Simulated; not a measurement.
# Ge_Sr (0) in a 54-atom cell of SrO (Fm-3m)

Wanted: the geometry of Ge_Sr at charge 0 in SrO (Fm-3m), and the states that it brings. We take a cell of 54 host atoms with 1 Sr taken out and 1 Ge put in.

Calculated with an electronic-structure code; plane-wave PAW DFT, r2SCAN; relaxation and single points of a defect supercell.

## Step 1: Set-up

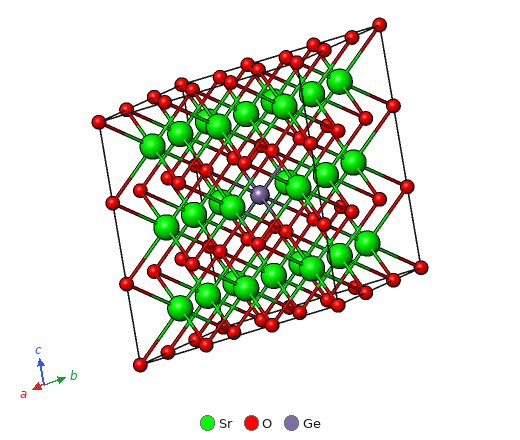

The cell as given, slightly off an axis (strontium green, oxygen red, germanium purple). Bonds to atoms that aren't drawn are left out. Some periodic images of atoms are drawn too.

The cell holds 54 atoms: 26 Sr, 27 O and 1 Ge. Cell: a = 10.947 Å, b = 10.947 Å, c = 10.947 Å, α = 60.0°, β = 60.0°, γ = 60.0°. It derives from SrO (space group Fm-3m). Nearest the centre at fractional (0.500, 0.500, 0.500): Ge27 at 0.00 Å, O30 at 2.58 Å, O34 at 2.58 Å, O46 at 2.58 Å, O36 at 2.58 Å, O52 at 2.58 Å, O48 at 2.58 Å, Sr45 at 3.65 Å.

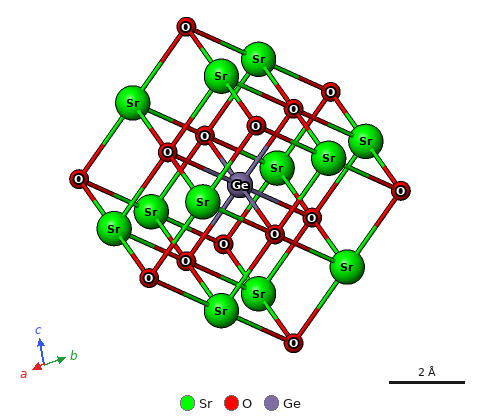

The atoms within 5 Å of the centre.

Known beforehand: the electronic dielectric constant, 3.86, and the static one, 21.43, computed on the host (DFPT, PBEsol, on the r2SCAN cell), and a cell off the functional's own equilibrium shifts the ionic part.

The cell's shortest repeat is 10.9 Å.

## Step 2: Relaxing the atoms, r2SCAN

Random displacements of about 0.05 Å break the site symmetry at the start, so that the relaxation can reach a distorted minimum if there is one. Forces are taken at one point at (¼, ¼, ¼).

The input, q0.relax/input.yaml:

```yaml
crystal:
  lattice:
    - [0.0, 7.74040792, 7.74040792]
    - [7.74040792, 0.0, 7.74040792]
    - [7.74040792, 7.74040792, 0.0]
  atoms:
    - { symbol: Sr, position: [0.16666667, 0.16666667, 0.16666667] }
    - { symbol: O, position: [0.0, 0.0, 0.0] }
    - { symbol: Sr, position: [0.16666667, 0.16666667, 0.5] }
    - { symbol: O, position: [0.0, 0.0, 0.33333333] }
    - { symbol: Sr, position: [0.16666667, 0.16666667, 0.83333333] }
    - { symbol: O, position: [0.0, 0.0, 0.66666667] }
    - { symbol: Sr, position: [0.16666667, 0.5, 0.16666667] }
    - { symbol: O, position: [0.0, 0.33333333, 0.0] }
    - { symbol: Sr, position: [0.16666667, 0.5, 0.5] }
    - { symbol: O, position: [0.0, 0.33333333, 0.33333333] }
    - { symbol: Sr, position: [0.16666667, 0.5, 0.83333333] }
    - { symbol: O, position: [0.0, 0.33333333, 0.66666667] }
    - { symbol: Sr, position: [0.16666667, 0.83333333, 0.16666667] }
    - { symbol: O, position: [0.0, 0.66666667, 0.0] }
    - { symbol: Sr, position: [0.16666667, 0.83333333, 0.5] }
    - { symbol: O, position: [0.0, 0.66666667, 0.33333333] }
    - { symbol: Sr, position: [0.16666667, 0.83333333, 0.83333333] }
    - { symbol: O, position: [0.0, 0.66666667, 0.66666667] }
    - { symbol: Sr, position: [0.5, 0.16666667, 0.16666667] }
    - { symbol: O, position: [0.33333333, 0.0, 0.0] }
    - { symbol: Sr, position: [0.5, 0.16666667, 0.5] }
    - { symbol: O, position: [0.33333333, 0.0, 0.33333333] }
    - { symbol: Sr, position: [0.5, 0.16666667, 0.83333333] }
    - { symbol: O, position: [0.33333333, 0.0, 0.66666667] }
    - { symbol: Sr, position: [0.5, 0.5, 0.16666667] }
    - { symbol: O, position: [0.33333333, 0.33333333, 0.0] }
    - { symbol: Ge, position: [0.5, 0.5, 0.5] }
    - { symbol: O, position: [0.33333333, 0.33333333, 0.33333333] }
    - { symbol: Sr, position: [0.5, 0.5, 0.83333333] }
    - { symbol: O, position: [0.33333333, 0.33333333, 0.66666667] }
    - { symbol: Sr, position: [0.5, 0.83333333, 0.16666667] }
    - { symbol: O, position: [0.33333333, 0.66666667, 0.0] }
    - { symbol: Sr, position: [0.5, 0.83333333, 0.5] }
    - { symbol: O, position: [0.33333333, 0.66666667, 0.33333333] }
    - { symbol: Sr, position: [0.5, 0.83333333, 0.83333333] }
    - { symbol: O, position: [0.33333333, 0.66666667, 0.66666667] }
    - { symbol: Sr, position: [0.83333333, 0.16666667, 0.16666667] }
    - { symbol: O, position: [0.66666667, 0.0, 0.0] }
    - { symbol: Sr, position: [0.83333333, 0.16666667, 0.5] }
    - { symbol: O, position: [0.66666667, 0.0, 0.33333333] }
    - { symbol: Sr, position: [0.83333333, 0.16666667, 0.83333333] }
    - { symbol: O, position: [0.66666667, 0.0, 0.66666667] }
    - { symbol: Sr, position: [0.83333333, 0.5, 0.16666667] }
    - { symbol: O, position: [0.66666667, 0.33333333, 0.0] }
    - { symbol: Sr, position: [0.83333333, 0.5, 0.5] }
    - { symbol: O, position: [0.66666667, 0.33333333, 0.33333333] }
    - { symbol: Sr, position: [0.83333333, 0.5, 0.83333333] }
    - { symbol: O, position: [0.66666667, 0.33333333, 0.66666667] }
    - { symbol: Sr, position: [0.83333333, 0.83333333, 0.16666667] }
    - { symbol: O, position: [0.66666667, 0.66666667, 0.0] }
    - { symbol: Sr, position: [0.83333333, 0.83333333, 0.5] }
    - { symbol: O, position: [0.66666667, 0.66666667, 0.33333333] }
    - { symbol: Sr, position: [0.83333333, 0.83333333, 0.83333333] }
    - { symbol: O, position: [0.66666667, 0.66666667, 0.66666667] }
  host:
    repeats: [3, 3, 3]
    atoms:
      - { symbol: Sr, position: [0.5, 0.5, 0.5] }
      - { symbol: O, position: [0.0, 0.0, 0.0] }
basis:
  ecutwfc: 500
  xc_grid: 2
hamiltonian:
  xc: r2scan
  pseudopotentials: { kind: paw, paw: { folder: soft_1 } }
kpoints:
  mp_grid: { grid: [1, 1, 1], shift: [0.25, 0.25, 0.25] }
scf:
  occupations: { method: fixed }
  max_iter: 80
output:
  forces: true
  charged_corrections:
    epsilon: 3.86
    static_epsilon: 21.43
    defect_position: [0.5, 0.5, 0.5]
relax:
  f_tol: 0.02
  max_steps: 80
  random_displacement: { amplitude: 0.05, seed: 7074 }
checkpoint:
  write: "../q0.relax.run"
  compress: false
  write_wavefunctions: true
  write_every: 100000
```

On the command line:

```console
$ dft run input.yaml --threads 8 --pin off --max-ram 15073MiB --backend cpu --events-out ev --progress --plain --runs-dir out
```

Numbers of over 12 decimals in the logs are rounded to 6 here.

What it wrote:

```text
[... repeated set-up lines and file paths are left out, and long positions are rounded to six places ...]
Engine: dft, aarch64-unknown-linux-gnu
Pseudopotentials: kind: paw
Pseudopotential: Sr, paw, valence charge 10, recommended cutoff 500 eV (meta_gga), soft_1/Sr.paw
Pseudopotential: O, paw, valence charge 6, recommended cutoff 500 eV (meta_gga), soft_1/O.paw
Pseudopotential: Ge, paw, valence charge 14, recommended cutoff 500 eV (meta_gga), soft_1/Ge.paw
Functional definition: r2SCAN
  parameter k0 = 0.174
  parameter k1 = 0.065
  parameter a1 = 4.9479
  exchange = r2scan_x(k0 = k0, k1 = k1, a1 = a1)
  correlation = r2scan_c
Crystal: 54 atoms, lattice volume = 927.516 Å³
Basis set: ecut = 500 eV, 23505 PW (Γ), exchange–correlation on 160×160×160 points (8 copies of the dense FFT grid, shifted against one another)
Bands: 272, of which v1, the nominal top of the filled ones, is band 218 counted from 1 (217 counted from 0)
Symmetry: 1 space group operations
k-points: 1
Non-local potential: Sr, projectors of the file, l = 0: 3, l = 1: 2, l = 2: 2
Non-local potential: O, projectors of the file, l = 0: 2, l = 1: 2, l = 2: 1
Non-local potential: Ge, projectors of the file, l = 0: 2, l = 1: 2, l = 2: 3, l = 3: 1
PAW form: soft (Blöchl's): semilocal exchange-correlation on the pseudo side does not see the compensation charge
PAW frozen core: Sr, regenerated for the run's functional (the file was generated under x = pbe(κ = 0.804, μ = 0.219515), c = pbe(β = 0.066725))
PAW frozen core: O, regenerated for the run's functional (the file was generated under x = pbe(κ = 0.804, μ = 0.219515), c = pbe(β = 0.066725))
PAW frozen core: Ge, regenerated for the run's functional (the file was generated under x = pbe(κ = 0.804, μ = 0.219515), c = pbe(β = 0.066725))
PAW one-centre angular grid: Sr, 302 points (default); XC on 160 Gauss nodes
PAW one-centre angular grid: O, 302 points (default); XC on 160 Gauss nodes
PAW one-centre angular grid: Ge, 590 points (default); XC on 160 Gauss nodes
Initial density: superposition of atomic densities (chi_scale 0.1, normalization cell, long waves kept (reshape's long-wave potential 0.22 eV rms))
Initial wavefunctions: pseudopotential atomic-orbital guess
Functional: x = r2scan, c = r2scan; τ floored in thin density (d = 2e-4 eV/Å³)
SCF iter   1: F=—  HF=-112177.421161 eV  |F-HF|=—  |Δ(HF+E_count)|=         —  Δρ=7.45e-2  dr2=5.33e1  dr2_τ=1.96e0  ethr=3.10e-3  ⟨swp⟩=15.0  Hψ=1582  notcnv=0  defer=53
preconditioner: auto → Resta (q_TF=auto, 2.406 Å⁻¹)  ε∞=3.2  [insulator: Δε(μ)=1.130 eV  Ē_g=16.198 eV  n_scr=228 (ndim 8)  ℏωp=23.9 eV  f_vac=0.000  ε∞_Penn≈3.2]
SCF iter   2: F=—  HF=-112173.293364 eV  |F-HF|=—  |Δ(HF+E_count)|=    4.13e0  Δρ=3.13e-2  dr2=1.27e1  dr2_τ=1.42e0  ethr=3.10e-3  ⟨swp⟩=4.0  Hψ=542  notcnv=0  defer=50
SCF iter   3: F=—  HF=-112172.496851 eV  |F-HF|=—  |Δ(HF+E_count)|=   7.97e-1  Δρ=1.60e-2  dr2=2.66e0  dr2_τ=1.82e-1  ethr=2.92e-3  ⟨swp⟩=2.0  Hψ=370  notcnv=0  defer=51
SCF iter   4: F=—  HF=-112173.104307 eV  |F-HF|=—  |Δ(HF+E_count)|=   6.07e-1  Δρ=7.94e-3  dr2=6.91e-1  dr2_τ=3.37e-2  ethr=6.11e-4  ⟨swp⟩=4.0  Hψ=798  notcnv=0  defer=51
SCF iter   5: F=—  HF=-112173.127981 eV  |F-HF|=—  |Δ(HF+E_count)|=   2.37e-2  Δρ=3.40e-3  dr2=1.15e-1  dr2_τ=1.12e-2  ethr=1.59e-4  ⟨swp⟩=5.0  Hψ=450  notcnv=0  defer=52
SCF iter   6: F=—  HF=-112173.114419 eV  |F-HF|=—  |Δ(HF+E_count)|=   1.36e-2  Δρ=6.08e-4  dr2=3.86e-3  dr2_τ=2.02e-4  ethr=2.64e-5  ⟨swp⟩=4.0  Hψ=507  notcnv=0  defer=54
SCF iter   7: F=—  HF=-112173.117447 eV  |F-HF|=—  |Δ(HF+E_count)|=   3.03e-3  Δρ=3.22e-4  dr2=8.10e-4  dr2_τ=8.23e-5  ethr=8.84e-7  ⟨swp⟩=3.0  Hψ=487  notcnv=0  defer=52
SCF iter   8: F=—  HF=-112173.117343 eV  |F-HF|=—  |Δ(HF+E_count)|=   1.04e-4  Δρ=1.28e-4  dr2=1.39e-4  dr2_τ=1.48e-5  ethr=1.86e-7  ⟨swp⟩=2.0  Hψ=419  notcnv=0  defer=52
SCF iter   9: F=-112173.117334 eV  HF=-112173.117336 eV  |F-HF|=2.38e-6  |Δ(HF+E_count)|=   6.57e-6  Δρ=3.43e-5  dr2=9.63e-6  dr2_τ=9.96e-7  ethr=2.29e-9  ⟨swp⟩=4.0  Hψ=1208  notcnv=0
SCF 1 converged in 9 iterations: F = -112173.117334 eV  dr2 = 9.63e-6
  greatest PAW one-centre occupation: 0.998 electrons in one spin orbital (limit 2), on the Ge atom at site 26 (counted from 0), in its partial waves of l = 2
relax step   1: F+E_penalty+E_count = -112173.11733410 eV  Δ(F+E_penalty+E_count) = +0.000e0 eV  max|allowed force component| = 5.822e-1 eV/Å  Δτ_max = 0.0000 Å  (9 SCF iters, dr2 threshold 1.00e-5 eV, accepted)
[... the SCF cycles and remarks between the steps are left out from here to the last step ...]
relax step   2: F+E_penalty+E_count = -112172.33289049 eV  Δ(F+E_penalty+E_count) = +7.844e-1 eV  max|allowed force component| = 1.433e0 eV/Å  Δτ_max = 0.1936 Å  (7 SCF iters, dr2 threshold 2.12e-5 eV, rejected (line search))
relax step   3: F+E_penalty+E_count = -112173.54798966 eV  Δ(F+E_penalty+E_count) = -4.307e-1 eV  max|allowed force component| = 2.174e-1 eV/Å  Δτ_max = 0.0868 Å  (10 SCF iters, accepted)
relax step   4: F+E_penalty+E_count = -112173.60630999 eV  Δ(F+E_penalty+E_count) = -5.832e-2 eV  max|allowed force component| = 3.162e-1 eV/Å  Δτ_max = 0.0541 Å  (7 SCF iters, dr2 threshold 2.95e-6 eV, accepted)
relax step   5: F+E_penalty+E_count = -112173.68227480 eV  Δ(F+E_penalty+E_count) = -7.596e-2 eV  max|allowed force component| = 4.361e-1 eV/Å  Δτ_max = 0.0723 Å  (7 SCF iters, dr2 threshold 1.39e-5 eV, accepted)
relax step   6: F+E_penalty+E_count = -112174.01284606 eV  Δ(F+E_penalty+E_count) = -3.306e-1 eV  max|allowed force component| = 4.422e-1 eV/Å  Δτ_max = 0.1951 Å  (7 SCF iters, dr2 threshold 1.00e-4 eV, accepted)
relax step   7: F+E_penalty+E_count = -112173.92029644 eV  Δ(F+E_penalty+E_count) = +9.255e-2 eV  max|allowed force component| = 2.310e0 eV/Å  Δτ_max = 0.1951 Å  (7 SCF iters, dr2 threshold 1.00e-4 eV, rejected (line search))
relax step   8: F+E_penalty+E_count = -112174.15576128 eV  Δ(F+E_penalty+E_count) = -1.429e-1 eV  max|allowed force component| = 3.363e-1 eV/Å  Δτ_max = 0.0975 Å  (9 SCF iters, accepted)
relax step   9: F+E_penalty+E_count = -112174.23715056 eV  Δ(F+E_penalty+E_count) = -8.139e-2 eV  max|allowed force component| = 1.513e-1 eV/Å  Δτ_max = 0.1000 Å  (6 SCF iters, dr2 threshold 6.54e-5 eV, accepted)
relax step  10: F+E_penalty+E_count = -112174.27459277 eV  Δ(F+E_penalty+E_count) = -3.744e-2 eV  max|allowed force component| = 3.688e-2 eV/Å  Δτ_max = 0.1474 Å  (7 SCF iters, dr2 threshold 4.63e-6 eV, accepted)
SCF iter   1: F=—  HF=-112174.272095 eV  |F-HF|=—  |Δ(HF+E_count)|=         —  Δρ=5.76e-4  dr2=1.98e-3  dr2_τ=2.45e-2  ethr=9.51e-6  ⟨swp⟩=6.0  Hψ=569  notcnv=0  defer=51
SCF iter   2: F=—  HF=-112174.274219 eV  |F-HF|=—  |Δ(HF+E_count)|=   2.12e-3  Δρ=2.70e-4  dr2=4.31e-4  dr2_τ=4.10e-5  ethr=4.55e-7  ⟨swp⟩=2.0  Hψ=512  notcnv=0  defer=51
SCF iter   3: F=—  HF=-112174.274202 eV  |F-HF|=—  |Δ(HF+E_count)|=   1.72e-5  Δρ=1.26e-4  dr2=1.29e-4  dr2_τ=1.73e-5  ethr=9.88e-8  ⟨swp⟩=2.0  Hψ=417  notcnv=0  defer=51
SCF iter   4: F=—  HF=-112174.274193 eV  |F-HF|=—  |Δ(HF+E_count)|=   9.25e-6  Δρ=3.55e-5  dr2=9.77e-6  dr2_τ=1.33e-6  ethr=2.95e-8  ⟨swp⟩=3.0  Hψ=413  notcnv=0  defer=51
SCF iter   5: F=—  HF=-112174.275915 eV  |F-HF|=—  |Δ(HF+E_count)|=   1.72e-3  Δρ=1.05e-5  dr2=9.48e-7  dr2_τ=9.46e-8  ethr=2.24e-9  ⟨swp⟩=2.0  Hψ=412  notcnv=0  defer=47
SCF iter   6: F=—  HF=-112174.275915 eV  |F-HF|=—  |Δ(HF+E_count)|=   5.33e-7  Δρ=4.89e-6  dr2=1.69e-7  dr2_τ=1.96e-8  ethr=2.17e-10  ⟨swp⟩=2.0  Hψ=443  notcnv=0  defer=47
SCF iter   7: F=-112174.275915 eV  HF=-112174.275915 eV  |F-HF|=7.14e-9  |Δ(HF+E_count)|=   6.84e-9  Δρ=1.98e-6  dr2=2.50e-8  dr2_τ=3.25e-9  ethr=2.29e-11  ⟨swp⟩=5.0  Hψ=976  notcnv=0
SCF 11 converged in 7 iterations: F = -112174.275915 eV  dr2 = 2.50e-8
relax step  11: F+E_penalty+E_count = -112174.27591538 eV  Δ(F+E_penalty+E_count) = -1.323e-3 eV  max|allowed force component| = 1.331e-2 eV/Å  Δτ_max = 0.0109 Å  (7 SCF iters, accepted)
NSCF: frozen V_eff on 1 k-points
the band table was solved once a step of the walk had ended and its energy, with any forces and stress, was formed, with the checks that follow a solve (1414 applications of the Hamiltonian). They found nothing against the state; [...]
iter 1 solved again at ethr=5.75e-12 eV; its pass at ethr=3.10e-3 eV (dr2=2.51e-8 eV) is discarded
SCF iter   1: F=—  HF=-112174.275915 eV  |F-HF|=—  |Δ(HF+E_count)|=         —  Δρ=1.98e-6  dr2=2.50e-8  dr2_τ=3.25e-9  ethr=5.75e-12  ⟨swp⟩=3.0  Hψ=957  notcnv=0
SCF iter   2: F=-112174.275915 eV  HF=-112174.275915 eV  |F-HF|=1.63e-9  |Δ(HF+E_count)|=   1.60e-9  Δρ=8.90e-7  dr2=4.83e-9  dr2_τ=9.09e-10  ethr=5.74e-12  ⟨swp⟩=4.0  Hψ=761  notcnv=0
SCF 12 converged in 2 iterations: F = -112174.275915 eV  dr2 = 4.83e-9
NSCF: frozen V_eff on 1 k-points
the band table was solved once a step of the walk had ended and its energy, with any forces and stress, was formed, with the checks that follow a solve (964 applications of the Hamiltonian). They found nothing against the state; [...]
SCF converged after 2 iterations
Free energy (F): -112174.275915 eV
Harris-Foulkes:  -112174.275915 eV  (|F-HF|=1.63e-9)
Internal energy: -112174.275915 eV  (E = F + TS)
E sigma→0 (E₀):  -112174.275915 eV
Fermi energy:    8.636117 eV
--- Per-component energies (eV) ---
  E_band       = -2038.981725
  E_kinetic    = 10804.722766
  E_local      = -26018.805669  (includes V_loc(G=0)·N_el)
  E_nonlocal   = 7657.238831
  E_hartree    = 7532.979890
  E_xc         = -6326.891124
  E_vxc        = -7342.235980  (∫ρ·V_xc dr)
  E_paw        = -76969.587527  (= ΣΔE_a)
  E_vpaw       = -2627.788287  (= ΣTr[D̂ρ^β])
  E_aug_tail   = 0.007241  (compensation charges beyond the density's cutoff)
  E_vtau       = 421.918355  (kinetic-family band-sum trace: ∫τ·v_τ [+ j·A + Jᵃ·Aᵃ] dr)
  E_ewald      = -28848.195212
  E_core_change = -5.745112  (= ΣΔE_core)
  E_smearing   = -0.000000  (= −TS)
  E_closure    = 0.000000  (closes the sum)
  Σ components = -112174.275915   (vs F -112174.275915, Δ=0.00e0)
--- Forces (eV/Å), atoms counted from 1 ---
  atom   1  Sr    -0.00271874     0.00031266    -0.00011741
  atom   2  O      0.00152206    -0.00185850    -0.00160298
  [... 6 atoms left out ...]
  atom   9  Sr    -0.00007121     0.00004367    -0.00028312
  [... 1 atom left out ...]
  atom  11  Sr     0.00000873     0.00019618    -0.00162129
  [... 3 atoms left out ...]
  atom  15  Sr     0.00020755    -0.00276908    -0.00011138
  [... 11 atoms left out ...]
  atom  27  Ge     0.00634987    -0.00306833    -0.00151736
  [... 2 atoms left out ...]
  atom  30  O     -0.00477706     0.00480206    -0.00090544
  [... 3 atoms left out ...]
  atom  34  O     -0.00579896    -0.00023185     0.00501656
  [... 1 atom left out ...]
  atom  36  O     -0.00053896     0.00527892     0.00501052
  [... 9 atoms left out ...]
  atom  46  O      0.00122077    -0.00966051    -0.00809169
  [... 1 atom left out ...]
  atom  48  O      0.00886308     0.00003108    -0.01095571
  [... 3 atoms left out ...]
  atom  52  O      0.00685210    -0.01032964     0.00028151
  [... 2 atoms left out ...]
  max |Σ_I F_I| component: 9.95e-3 eV/Å
--- Band table (eV) ---
  k-point 0: bands = ["-26.1289", "-26.0907", "-26.0891", "-25.9871", [... 264 left out ...] "15.3974", "15.4748", "15.5154", "15.6064"]
--- Relaxed structure (11 steps of the walk, 9 accepted, 0 SCFs on fresh bases) ---
  F+E_penalty+E_count = -112174.27591538 eV   max|allowed force component| = 1.331e-2 eV/Å
  atoms:
    - { symbol: Sr, position: [0.169240, 0.165362, 0.164464] }
    - { symbol: O, position: [-0.018055, 0.006309, 0.005373] }
    [... 6 atoms left out ...]
    - { symbol: Sr, position: [0.178087, 0.499927, 0.499024] }
    [... 1 atom left out ...]
    - { symbol: Sr, position: [0.177914, 0.499905, 0.822298] }
    [... 3 atoms left out ...]
    - { symbol: Sr, position: [0.177932, 0.823168, 0.499029] }
    [... 11 atoms left out ...]
    - { symbol: Ge, position: [0.555427, 0.481721, 0.480843] }
    [... 2 atoms left out ...]
    - { symbol: O, position: [0.316576, 0.314595, 0.684167] }
    [... 3 atoms left out ...]
    - { symbol: O, position: [0.316562, 0.685078, 0.313700] }
    [... 1 atom left out ...]
    - { symbol: O, position: [0.316324, 0.684880, 0.683955] }
    [... 9 atoms left out ...]
    - { symbol: O, position: [0.662569, 0.352176, 0.351288] }
    [... 1 atom left out ...]
    - { symbol: O, position: [0.662253, 0.352093, 0.633147] }
    [... 3 atoms left out ...]
    - { symbol: O, position: [0.662209, 0.634095, 0.351192] }
    [... 2 atoms left out ...]
```

The job ended after 1.8 min (8 threads of Arm Neoverse V2, shared host; peak memory 2.4 GiB).

Step by step:

```csv
step,energy less that of the first step (eV),largest force component (eV/Å)
1,0.0000,0.5822
2,0.7844,1.4327
3,-0.4307,0.2174
4,-0.4890,0.3162
5,-0.5649,0.4361
6,-0.8955,0.4422
7,-0.8030,2.3096
8,-1.0384,0.3363
9,-1.1198,0.1513
10,-1.1573,0.0369
11,-1.1586,0.0133
```

Relaxation steps 2, 7 were tried and not accepted.

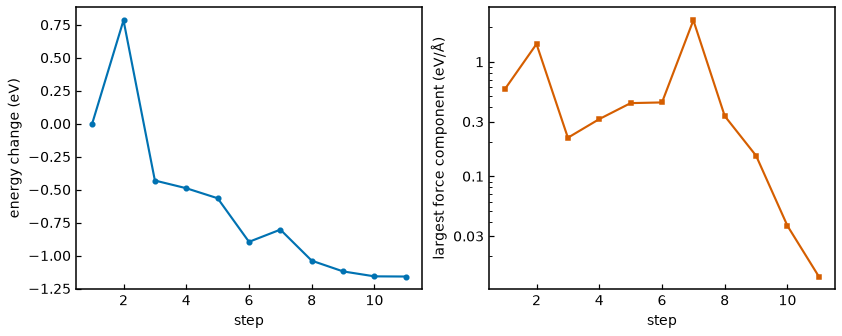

Energy and largest force along the relaxation.

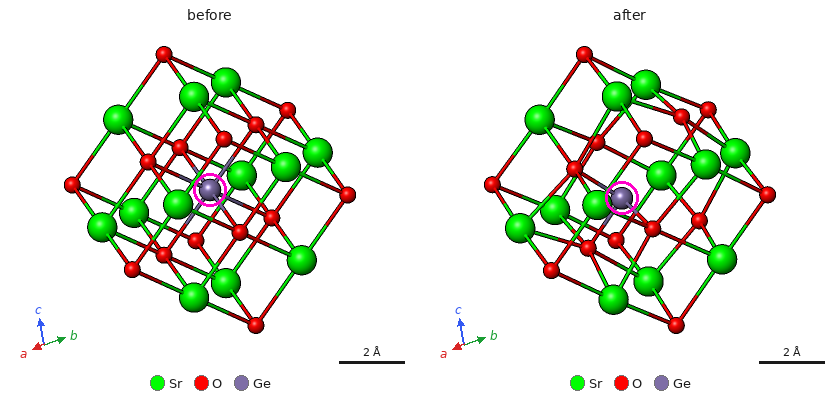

Before and after: the atoms that start within 5 Å of the centre. Ge27, which moves most, is ringed if it is among them.

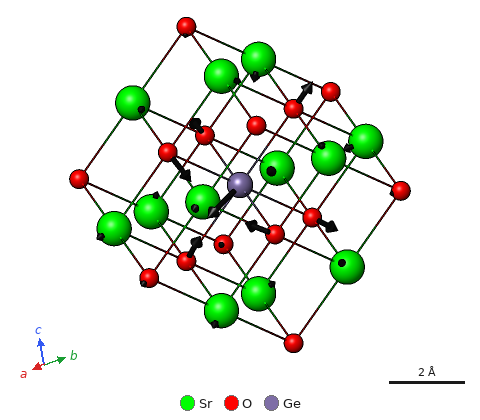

Displacements in the relaxation from the typed sites near the centre, exaggerated, the mean shift taken out; the longest in the cell stands for 0.50 Å.

The atoms that moved most (Å, from the sites as typed, ahead of the random displacement, the mean shift of all atoms taken out):

```csv
atom,dx,dy,dz,length
Ge27,-0.288,0.286,0.286,0.497
O48,-0.113,-0.288,0.110,0.328
O52,-0.113,0.109,-0.288,0.328
O46,0.286,0.113,0.113,0.328
O30,-0.008,0.011,-0.276,0.277
O34,-0.008,-0.276,0.011,0.276
O36,0.276,0.008,0.008,0.276
O2,0.092,-0.092,-0.092,0.160
```

The largest force component ends at 0.0133 eV/Å, within the tolerance of 0.02 eV/Å. The energy fell by 1.16 eV, counted from the randomly displaced start.

Neighbours of Ge27 at the end:

```csv
atom,distance (Å)
O46,2.020
O48,2.021
O52,2.021
O30,3.167
O34,3.167
O36,3.169
Sr39,3.340
Sr43,3.340
Sr45,3.342
```

Among the atoms that came to bonding distance: O46–Ge27 2.02 Å (from 2.58); O48–Ge27 2.02 Å (from 2.58); O52–Ge27 2.02 Å (from 2.58).

(Part 1 of 2 ends here.)

[Logs are printed without paths, hosts, clocks, repeated set-up lines and the standing remarks that a program may print on its own settings, such as how far it seeks lower states.]

[Hosts, paths, dates, database ids (printed as entryN), source tags and the programs' standing remarks are cut or masked in the printed files.]

[A defect's name tells the site on which it was built; relaxed atoms can leave that site.]

[For some hosts the program warned that the k-mesh of the response run may be too coarse for force constants and the static dielectric constant; such warnings are not shown here.]
